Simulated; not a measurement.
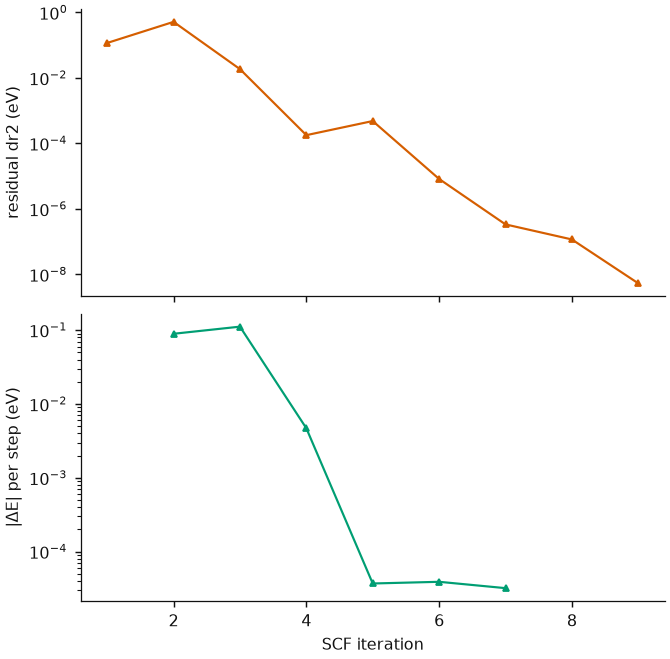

The plot shows the SCF iterations of a calculation: density residual dr2, step-to-step change of the Harris–Foulkes energy. Energy differences below 3 × 10⁻⁶ eV aren't drawn. The starting density is a sum of atomic densities corrected by a trained network.

InSe (8 atoms in the cell), run with an electronic-structure code.

```
crystal:
  lattice:
    - [4.0499987506, 0.0, 0.0]
    - [-2.0249993753, 3.5074018033, 0.0]
    - [0.0, 0.0, 16.93]
  atoms:
    - { symbol: In, position: [0.2891776201, 0.6445888101, 0.1533571537] }
    - { symbol: In, position: [0.6666666667, 0.3333333333, 0.657] }
    - { symbol: In, position: [0.3333333333, 0.6666666667, 0.343] }
    - { symbol: In, position: [0.6666666667, 0.3333333333, 0.843] }
    - { symbol: Se, position: [0.3333333333, 0.6666666667, 0.602] }
    - { symbol: Se, position: [0.6666666667, 0.3333333333, 0.102] }
    - { symbol: Se, position: [0.3333333333, 0.6666666667, 0.898] }
    - { symbol: Se, position: [0.6666666667, 0.3333333333, 0.398] }
basis:
  ecutwfc: 420
kpoints:
  mp_grid: { grid: [12, 12, 4] }
hamiltonian:
  xc: pbesol
  dispersion: d3bjatm
scf:
  occupations: { method: gaussian, width: 0.15 }
output:
  forces: true
  eigenvalues: true
  stress: true
```

Run as:
```bash
dft run input.yaml --threads 2 --pin off --max-ram 5120MiB --backend cpu --events-out ev --progress --plain --runs-dir out
```

Q: Did the calculation converge?

A: The run converged; it took 9 iterations. The residual falls unevenly and jumps up by a factor of two or more twice on the way down.

Cost: the run behind this (8 atoms in its input) took 66 s on 2 threads of Intel Xeon 6975P-C (Granite Rapids), with a peak memory of 1.9 GiB. The host was shared with other jobs. The program was a development build.
